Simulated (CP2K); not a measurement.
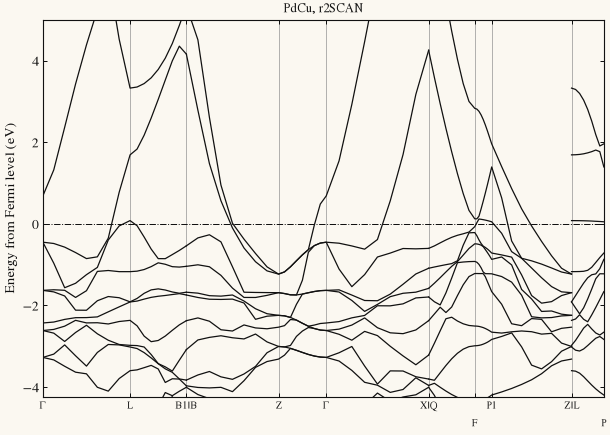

Band structure. Energies are counted from the Fermi level.

What lattice type does the k path imply?

Answer. A rhombohedral lattice: the path Γ–L–B1|B–Z–Γ–X|Q–F–P1–Z|L–P runs through the special points of its Brillouin zone.

System: PdCu, space group R-3m (No. 166), 2 atoms in the primitive cell.

Space group R-3m:H (No. 166). a = 2.709 Å, b = 2.709 Å, c = 12.657 Å, α = 90.00°, β = 90.00°, γ = 120.00°
| atom | site | symmetry | x | y | z |
| --- | --- | --- | --- | --- | --- |
| Pd | 3b | -3m | 0.3333 | 0.6667 | 0.1667 |
| Cu | 3a | -3m | 0.0000 | 0.0000 | 0.0000 |

Computed with CP2K 2026.2: r2SCAN, POTENTIAL_UZH Pd GTH-SCAN-q18, Cu GTH-SCAN-q11; TZVP-MOLOPT-SCAN-GTH basis, no spin polarisation, no spin-orbit coupling, 11×11×11 k mesh, Fermi-Dirac smearing of 0.01 eV.

Metal, semiconductor or insulator?

Answer. A metal: 3 bands cross the Fermi level along this path.

Which levels at L lie nearest to the Fermi level?

Answer. At L the nearest levels lie 1.17 eV below and 0.08 eV above the Fermi level.

The basis of atomic orbitals isn't converged, which shifts gaps and empty levels. The k mesh is thin for a metal, so its Fermi level is uncertain. The cell is at 3 GPa in this functional and basis. The cell comes from a database of computed structures, and whether it is the stable form of this composition wasn't checked. Bands are joined in order of energy, so crossings between the computed points show as kinks or gaps. In reduced coordinates of the cell that was run, L is (0.5, 0, 0), B1 is (0.5, 0.19, −0.19), B is (0.81, 0.5, 0.19), Z is (0.5, 0.5, 0.5), X is (0.345, 0, −0.345), Q is (0.655, 0.345, 0), F is (0.5, 0.5, 0), P1 is (0.655, 0.655, 0.19) and P is (0.81, 0.345, 0.345).

Time and hardware: the r2SCAN band structure behind this (2 atoms in its input) took 13 min on one thread of Intel Xeon 6975P-C (Granite Rapids). Command: `OMP_NUM_THREADS=1 cp2k.psmp -i cupd_bands.inp -o cupd_bands.out`. The host was shared with other jobs.
